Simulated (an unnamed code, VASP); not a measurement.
## BiAs: VASP beside the unnamed code

One calculation is typed for both programs; each brings its own data sets and cutoff. How far apart do they land? The cell is invented: As first built, before any earlier steps moved the atoms: it takes the AlAs structure with some of its atoms replaced by other elements, volume scaled by an estimate. It may not be a known or stable phase. The cell is taken from a series of runs on this material, whose earlier steps may have relaxed or scaled it; both programs get it as it stands.

Method: plane waves, with VASP 6.6.1 beside it; single point at LDA, in the unnamed code.

## Step 1: Starting point

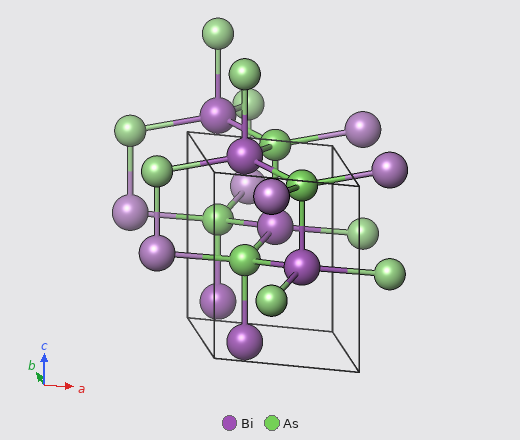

The starting structure, seen slightly off an axis (bismuth purple, arsenic green). 1×2×1 cells are drawn. Some periodic images of atoms are drawn too.

Structure file:

```xyz
4
Lattice="5.0716 0.0000 0.0000 -2.5358 4.3921 0.0000 0.0000 0.0000 6.3422" Properties=species:S:1:pos:R:3 pbc="T T T"
Bi    0.0000    2.9281    6.1404
Bi    2.5358    1.4640    2.9692
As    0.0000    2.9281    2.5865
As    2.5358    1.4640    5.7577
```

## Step 2: VASP: single point, LDA

A single point gives forces, pressure and levels at one fixed geometry, so differences don't come from the geometry; what else differs is listed under the comparison.

Lines of VASP's logs that name or quote its potential files are left out.

INCAR reads:

```
SYSTEM = BiAs
PREC = Accurate
ENCUT = 520
EDIFF = 1E-06
NELM = 100
ISMEAR = 0
SIGMA = 0.02
LREAL = .FALSE.
ALGO = Normal
GGA = CA
NBANDS = 28
LORBIT = 11
LWAVE = .FALSE.
LCHARG = .FALSE.
KPAR = 2
ISIF = 2
```

POSCAR reads:

```
BiAs
1.0
    5.0716037739     -0.0000000910      0.0000000000
   -2.5358025406      4.3921383167      0.0000000000
    0.0000000000      0.0000000000      6.3422180812
Bi As
2 2
Direct
    0.3333333300      0.6666666700      0.9681709195
    0.6666666700      0.3333333300      0.4681709195
    0.3333333300      0.6666666700      0.4078290805
    0.6666666700      0.3333333300      0.9078290805
```

KPOINTS reads:

```
Automatic mesh
0
Gamma
3 3 2
0 0 0
```

Potentials, in the order of the species: Bi_d_GW and As_GW (LDA family, release 64).

On the command line:

```
mpirun -np 2 vasp_std
```

Numbers of over 12 decimals in the logs are rounded to 6 here.

Output:

```text
[banner, memory and clock lines left out]
running    2 mpi-ranks, on    1 nodes
 distrk:  each k-point on    1 cores,    2 groups
 distr:  one band on    1 cores,    1 groups

 POSCAR found type information on POSCAR BiAs
 POSCAR found :  2 types and       4 ions
 LDA part: xc-table for (Slater(with rela. corr.)+CA(PZ))
 , standard interpolation
 POSCAR, INCAR and KPOINTS ok, starting setup
 FFT: planning ... GRIDC
 FFT: planning ... GRID_SOFT
 FFT: planning ... GRID
 WAVECAR not read
 entering main loop
       N       E                     dE             d eps       ncg     rms          rms(c)
DAV:   1     0.511679678369E+03    0.51168E+03   -0.25781E+04   496   0.209E+03
DAV:   2     0.426744194527E+02   -0.46901E+03   -0.45518E+03   424   0.614E+02
DAV:   3    -0.162432625556E+02   -0.58918E+02   -0.56818E+02   568   0.242E+02
DAV:   4    -0.193642963469E+02   -0.31210E+01   -0.30954E+01   528   0.516E+01
DAV:   5    -0.194288246629E+02   -0.64528E-01   -0.64478E-01   516   0.756E+00    0.570E+00
DAV:   6    -0.190428381395E+02    0.38599E+00   -0.13332E+00   524   0.797E+00    0.301E+00
DAV:   7    -0.190340322539E+02    0.88059E-02   -0.12143E-01   428   0.211E+00    0.153E+00
DAV:   8    -0.190277469348E+02    0.62853E-02   -0.21114E-02   524   0.180E+00    0.115E-01
DAV:   9    -0.190273405779E+02    0.40636E-03   -0.45511E-03   492   0.780E-01    0.434E-02
DAV:  10    -0.190273668432E+02   -0.26265E-04   -0.21745E-04   416   0.938E-02    0.152E-02
DAV:  11    -0.190273769381E+02   -0.10095E-04   -0.49279E-05   536   0.658E-02    0.483E-03
DAV:  12    -0.190273772066E+02   -0.26857E-06   -0.23411E-06   276   0.158E-02
   1 F= -.19027377E+02 E0= -.19027377E+02  d E =-.239613E-34
```

OUTCAR, selected parts (step 2):

```text
ion  position               nearest neighbor table
   1  0.333  0.667  0.968-   3 2.79   4 2.95   4 2.95   4 2.95
   2  0.667  0.333  0.468-   4 2.79   3 2.95   3 2.95   3 2.95
   3  0.333  0.667  0.408-   1 2.79   2 2.95   2 2.95   2 2.95
   4  0.667  0.333  0.908-   2 2.79   1 2.95   1 2.95   1 2.95

  LATTYP: Found a hexagonal cell.
 ALAT       =     5.0716037739
 C/A-ratio  =     1.2505350110

 Subroutine GETGRP returns: Found 12 space group operations
 (whereof  6 operations were pure point group operations)

The static configuration has the point symmetry C_3v.
 The point group associated with its full space group is C_6v.

 Found      6 irreducible k-points:

   k-points           NKPTS =      6   k-points in BZ     NKDIM =      6   number of bands    NBANDS=     28

   dimension x,y,z NGX =    40 NGY =   40 NGZ =   48
   dimension x,y,z NGXF=    80 NGYF=   80 NGZF=   96

   ENCUT  =  520.0 eV  38.22 Ry    6.18 a.u.   9.43  9.43 11.79*2*pi/ulx,y,z

   NELECT =      44.0000    total number of electrons

 k-points in reciprocal lattice and weights: Automatic mesh
   0.00000000  0.00000000  0.00000000       0.056
   0.33333333  0.00000000  0.00000000       0.333
   0.33333333  0.33333333  0.00000000       0.111
   0.00000000  0.00000000  0.50000000       0.056
   0.33333333  0.00000000  0.50000000       0.333
   0.33333333  0.33333333  0.50000000       0.111

 average (electrostatic) potential at core
       1 -59.0558       2 -59.0558       3 -55.8671       4 -55.8671

 E-fermi :   2.0932

 k-point     1 :       0.0000    0.0000    0.0000
  band No.  band energies     occupation
    ...
     18      -1.1270      2.00000
     19      -1.1270      2.00000
     20       0.4786      2.00000
     21       0.5803      2.00000
     22       0.5803      2.00000
     23       2.4694      0.00000
     24       2.4694      0.00000
     25       4.5648      0.00000
     26       4.5648      0.00000
     27       5.2942      0.00000
    ...

 k-point     2 :       0.3333    0.0000    0.0000
  band No.  band energies     occupation
    ...
     18      -1.7242      2.00000
     19      -0.6332      2.00000
     20      -0.1611      2.00000
     21       0.0409      2.00000
     22       1.3821      2.00000
     23       3.1298      0.00000
     24       4.0095      0.00000
     25       4.9326      0.00000
     26       5.6975      0.00000
     27       6.2095      0.00000
    ...

 k-point     3 :       0.3333    0.3333    0.0000
  band No.  band energies     occupation
    ...
     18      -1.5447      2.00000
     19      -1.5447      2.00000
     20      -0.6594      2.00000
     21       1.9215      2.00000
     22       1.9215      2.00000
     23       3.7146      0.00000
     24       3.7146      0.00000
     25       4.4151      0.00000
     26       6.0045      0.00000
     27       6.4675      0.00000
    ...

  Total       -4.5404711     -4.5404723      0.9595086      0.0000008      0.0000000      0.0000000
  in kB      -51.4930965    -51.4931097     10.8817056      0.0000086      0.0000000      0.0000000
  external PRESSURE =     -30.7015002 kB  Pullay stress =       0.0000000 kB

  energy-cutoff  :      520.00
  volume of cell :      141.27
      direct lattice vectors                 reciprocal lattice vectors
     5.071603774 -0.000000091  0.000000000     0.197176289  0.113839797  0.000000000
    -2.535802541  4.392138317  0.000000000     0.000000004  0.227679535  0.000000000
     0.000000000  0.000000000  6.342218081     0.000000000  0.000000000  0.157673544

 POSITION                                       TOTAL-FORCE (eV/Angst)
 -----------------------------------------------------------------------------------
     -0.00000      2.92809      6.14035         0.000000     -0.000000      0.181500
      2.53580      1.46405      2.96924        -0.000000      0.000000      0.181500
     -0.00000      2.92809      2.58654         0.000000      0.000000     -0.181500
      2.53580      1.46405      5.75765        -0.000000     -0.000000     -0.181500
 -----------------------------------------------------------------------------------
    total drift:                               -0.000037      0.000021     -0.001710

  FREE ENERGIE OF THE ION-ELECTRON SYSTEM (eV)
  ---------------------------------------------------
  free  energy   TOTEN  =       -19.0273772066 eV

  energy  without entropy=      -19.0273772066  energy(sigma->0) =      -19.02737721

 total charge
# of ion       s       p       d       f       tot
--------------------------------------------------
    1        3.590   1.225   9.937   0.017  14.769
    2        3.590   1.225   9.937   0.017  14.769
    3        1.296   1.365   0.020   0.000   2.681
    4        1.296   1.365   0.020   0.000   2.681
--------------------------------------------------
tot          9.772   5.181  19.913   0.034  34.900

[... 3 further parts left out ...]
```

The run ends at a pressure of -3.07 GPa, with forces up to 0.18 eV/Å.

## Step 3: unnamed code: single point, LDA

The unnamed code runs on its default PAW (the set named soft_2) files.

The same cell, functional (in two slightly different forms), mesh and smearing now go to the unnamed code, which takes its cutoff from its data sets.

input.yaml reads:

```yaml
crystal:
  lattice:
    - [5.0716037739, -9.1e-08, 0.0]
    - [-2.5358025406, 4.3921383167, 0.0]
    - [0.0, 0.0, 6.3422180812]
  atoms:
    - { symbol: Bi, position: [0.33333333, 0.66666667, 0.9681709195] }
    - { symbol: Bi, position: [0.66666667, 0.33333333, 0.4681709195] }
    - { symbol: As, position: [0.33333333, 0.66666667, 0.4078290805] }
    - { symbol: As, position: [0.66666667, 0.33333333, 0.9078290805] }
hamiltonian:
  xc: lda
  pseudopotentials: { kind: paw }
kpoints:
  mp_grid: { grid: [3, 3, 2] }
  band_path:
    path:
      - [0.0, 0.0, 0.0]
      - [0.13333, 0.0, 0.0]
      - [0.3, 0.0, 0.0]
      - [0.46667, 0.0, 0.0]
      - [0.46667, 0.06667, 0.0]
      - [0.41111, 0.17778, 0.0]
      - [0.38889, 0.22222, 0.0]
      - [0.35556, 0.28889, 0.0]
      - [0.28889, 0.28889, 0.0]
      - [0.17778, 0.17778, 0.0]
      - [0.08889, 0.08889, 0.0]
      - [0.06667, 0.06667, 0.0]
      - [0.0, 0.0, 0.03333]
      - [0.0, 0.0, 0.2]
      - [0.0, 0.0, 0.36667]
      - [0.0, 0.0, 0.5]
      - [0.16667, 0.0, 0.5]
      - [0.3, 0.0, 0.5]
      - [0.46667, 0.0, 0.5]
      - [0.46667, 0.06667, 0.5]
      - [0.41111, 0.17778, 0.5]
      - [0.35556, 0.28889, 0.5]
      - [0.28889, 0.28889, 0.5]
      - [0.17778, 0.17778, 0.5]
      - [0.06667, 0.06667, 0.5]
      - [0.5, 0.0, 0.46667]
      - [0.5, 0.0, 0.3]
      - [0.5, 0.0, 0.13333]
      - [0.33333, 0.33333, 0.0]
      - [0.33333, 0.33333, 0.16667]
      - [0.33333, 0.33333, 0.33333]
      - [0.33333, 0.33333, 0.5]
    npoints: 1
scf:
  occupations: { method: gaussian, width: 0.02 }
  n_extra_bands: 8
output:
  forces: true
  stress: true
  eigenvalues: true
```

On the command line:

```
dft run input.yaml --threads 2 --pin off --max-ram 4608MiB --backend cpu --events-out ev --progress --plain --runs-dir out
```

Output:

```text
Warning: the atoms were moved onto the symmetric positions of the space group found under crystal.symmetry.tolerance 1.0e-5 (fractional; no operation is sought that the atoms, as they stand in a round, miss by more than twice it, and no atom is moved by as much as it), and the run uses the moved positions. Before a round's move an operation carried an atom to 5.07e-8 Å from where it should land, the largest such dist [...]
scf.n_extra_bands = 8 over 30 filled bands (N_el = 60.0): the run solves 38 bands
Engine: dft, aarch64-unknown-linux-gnu
Pseudopotentials: kind: paw
Pseudopotential: Bi, paw, valence charge 15, recommended cutoff 420 eV (normal), Bi.paw
Pseudopotential: As, paw, valence charge 15, recommended cutoff 420 eV (normal), As.paw
Functional definition: SPW92
  exchange = slater_x
  correlation = pw_c
Crystal: 4 atoms, lattice volume = 141.274 Å³
Basis set: ecut = 420 eV, 2763 PW (Γ)
Bands: 38, of which v1, the nominal top of the filled ones, is band 30 counted from 1 (29 counted from 0)
Symmetry: 12 space group operations
Space group: P63mc (ITA 186), of the structure as read, at distance tolerance 5.2e-5 Å
k-points: 6 of 18
Non-local potential: Bi, projectors of the file, l = 0: 2, l = 1: 2, l = 2: 2, l = 3: 2
Non-local potential: As, projectors of the file, l = 0: 2, l = 1: 2, l = 2: 3, l = 3: 1
PAW form: soft (Blöchl's): semilocal exchange-correlation on the pseudo side does not see the compensation charge
PAW frozen core: Bi, regenerated for the run's functional, and the local potential with it (the file was generated under x = pbe(κ = 0.804, μ = 0.219515), c = pbe(β = 0.066725))
PAW frozen core: As, regenerated for the run's functional, and the local potential with it (the file was generated under x = pbe(κ = 0.804, μ = 0.219515), c = pbe(β = 0.066725))
PAW one-centre angular grid: Bi, 590 points (default); XC on 64 Gauss nodes
PAW one-centre angular grid: As, 590 points (default); XC on 64 Gauss nodes
Initial density: superposition of atomic densities (neutral atoms: chi_scale 0, normalization atom), corrected by the library's trained network
Initial wavefunctions: pseudopotential atomic-orbital guess
Functional: x = slater, c = lda
SCF iter   1: F=—  HF=-33718.181574 eV  |F-HF|=—  |Δ(HF+E_count)|=         —  Δρ=3.75e-3  dr2=1.61e-2  ethr=1.77e-3  ⟨swp⟩=7.7  Hψ=999  notcnv=0
preconditioner: auto → Resta (q_TF=auto, 2.365 Å⁻¹)  ε∞=3.5  [insulator: Δε(μ)=0.548 eV  Ē_g=8.901 eV  σ=0.020 eV  W_gap=1.00  n_scr=22 (ndim 8)  ℏωp=14.0 eV  f_vac=0.138  D(μ)=0.00/eV (n_scr^D=0)  ε∞_Penn≈3.5]
SCF iter   2: F=—  HF=-33718.176829 eV  |F-HF|=—  |Δ(HF+E_count)|=   4.75e-3  Δρ=2.07e-3  dr2=3.93e-3  ethr=2.68e-5  ⟨swp⟩=2.5  Hψ=341  notcnv=0  defer=14
SCF iter   3: F=—  HF=-33718.176070 eV  |F-HF|=—  |Δ(HF+E_count)|=   7.58e-4  Δρ=4.87e-4  dr2=6.44e-4  ethr=6.55e-6  ⟨swp⟩=3.0  Hψ=350  notcnv=0  defer=14
SCF iter   4: F=—  HF=-33718.175900 eV  |F-HF|=—  |Δ(HF+E_count)|=   1.70e-4  Δρ=1.47e-4  dr2=2.72e-5  ethr=1.07e-6  ⟨swp⟩=2.2  Hψ=394  notcnv=0  defer=14
SCF iter   5: F=—  HF=-33718.175905 eV  |F-HF|=—  |Δ(HF+E_count)|=   4.86e-6  Δρ=6.12e-5  dr2=3.97e-6  ethr=4.53e-8  ⟨swp⟩=2.0  Hψ=394  notcnv=0  defer=14
SCF iter   6: F=—  HF=-33718.175898 eV  |F-HF|=—  |Δ(HF+E_count)|=   6.89e-6  Δρ=1.74e-5  dr2=4.27e-7  ethr=6.62e-9  ⟨swp⟩=2.0  Hψ=394  notcnv=0  defer=14
SCF iter   7: F=-33718.175898 eV  HF=-33718.175898 eV  |F-HF|=5.23e-8  |Δ(HF+E_count)|=   1.57e-7  Δρ=6.37e-6  dr2=3.92e-8  ethr=1.67e-10  ⟨swp⟩=9.5  Hψ=1105  notcnv=0
SCF 1 converged in 7 iterations: F = -33718.175898 eV  dr2 = 3.92e-8
  greatest PAW one-centre occupation: 0.999 electrons in one spin orbital (limit 2), on the As atom at site 3 (counted from 0), in its partial waves of l = 2
NSCF: frozen V_eff on 32 k-points
SCF converged after 7 iterations
Free energy (F): -33718.175898 eV
Harris-Foulkes:  -33718.175898 eV  (|F-HF|=5.23e-8)
Internal energy: -33718.175898 eV  (E = F + TS)
E sigma→0 (E₀):  -33718.175898 eV
Fermi energy:    7.023251 eV
--- Per-component energies (eV) ---
  E_band       = -867.032745
  E_kinetic    = 809.329158
  E_local      = -7808.216498  (includes V_loc(G=0)·N_el)
  E_nonlocal   = -203.713070
  E_hartree    = 3451.430360
  E_xc         = -457.287839
  E_vxc        = -446.067506  (∫ρ·V_xc dr)
  E_paw        = -24210.817195  (= ΣΔE_a)
  E_vpaw       = -121.213191  (= ΣTr[D̂ρ^β])
  E_aug_tail   = -0.001033  (compensation charges beyond the density's cutoff)
  E_ewald      = -5303.040473
  E_core_change = 4.140690  (= ΣΔE_core)
  E_smearing   = -0.000000  (= −TS)
  E_closure    = -0.000000  (closes the sum)
  Σ components = -33718.175898   (vs F -33718.175898, Δ=0.00e0)
--- Forces (eV/Å), atoms counted from 1 ---
  atom   1  Bi     0.00000000    -0.00000000     0.19798147
  atom   2  Bi    -0.00000000     0.00000000     0.19798147
  atom   3  As     0.00000000    -0.00000000    -0.19798146
  atom   4  As    -0.00000000     0.00000000    -0.19798146
  max |Σ_I F_I| component: 1.59e-8 eV/Å
--- Stress (GPa, compression-positive) ---
       -5.150779       0.000000       0.000000
        0.000000      -5.150779       0.000000
       -0.000000      -0.000000       1.065018
  P = ⅓ Tr σ = -3.0788 GPa (-30.788 kbar)
--- Band table (eV; the first three rows and the last of 6) ---
  k-point 0: bands = [... 26 lower, 3.7077, 5.3113, 5.4113, 5.4113, 7.3023, 7.3023, 9.3940, 9.3940, ... 4 higher]
  k-point 1: bands = [... 26 lower, 4.4091, 4.4091, 5.0276, 5.0276, 8.1778, 8.1778, 8.1778, 8.1778, ... 4 higher]
  k-point 2: bands = [... 26 lower, 4.2008, 4.6658, 4.8725, 6.2044, 7.9551, 8.8415, 9.7553, 10.5250, ... 4 higher]
  k-point 5: bands = [... 26 lower, 5.3892, 5.3892, 6.5869, 6.5869, 7.8059, 7.8059, 8.2820, 8.2820, ... 4 higher]
```

Elapsed: 4.9 s, on 2 threads of Arm Neoverse V2, shared host; peak memory 0.38 GiB.

In the SCF lines HF is the Harris–Foulkes energy and dr2 the Hartree energy of the density residual, in eV; the loop may stop once dr2 is under the threshold and the program's other checks hold. Hψ counts applications of the Hamiltonian.

## Step 4: Side by side

Known differences besides the PAW data sets themselves: the two LDA forms differ slightly; the data sets hold 60 valence electrons in the unnamed code (default PAW (the set named soft_2) files) and 44 in VASP; the cutoff is 420 eV in the unnamed code and 520 eV in VASP; the unnamed code makes its cores anew for this functional, VASP keeps those of its LDA data sets. Total energies have different zeros and are not compared.

The two programs side by side:

```
              quantity  unnamed  VASP  difference
        pressure (GPa)   -3.08  -3.07       -0.01
gap on the k mesh (eV)   0.559  0.548      +0.011
```

Forces (eV/Å; atoms numbered as in POSCAR):

```
atom       unnamed x, y, z          VASP x, y, z
 Bi1   0.000, 0.000, 0.198   0.000, 0.000, 0.181
 Bi2   0.000, 0.000, 0.198   0.000, 0.000, 0.181
 As3  0.000, 0.000, -0.198  0.000, 0.000, -0.181
 As4  0.000, 0.000, -0.198  0.000, 0.000, -0.181
```

The forces differ by 9.5 meV/Å r.m.s., which is 9.1 % of the r.m.s. force of 0.10 eV/Å (both taken over all components). The unnamed code's pressure holds a Pulay correction of 0.02 GPa; VASP's holds none.

## Step 5: Outcome

```yaml
r_m_s_force_difference_single_point_lda: 9.5 meV/Å
```

What this shows: The r.m.s. force difference is 9.5 meV/Å (single point, LDA), within the 12 meV/Å picked in this series as the mark of a large difference. Differences of this kind measure data sets and numerical settings, not the functional's error against experiment.

[Lines on the potential files, build, host, timing and source positions are cut from VASP's logs without a mark.]

[Logs are printed without paths, hosts, clocks, repeated set-up lines and the standing remarks that a program may print on its own settings, such as how far it seeks lower states.]

[Hosts, paths, dates, database ids (printed as entryN), source tags and the programs' standing remarks are cut or masked in the printed files.]
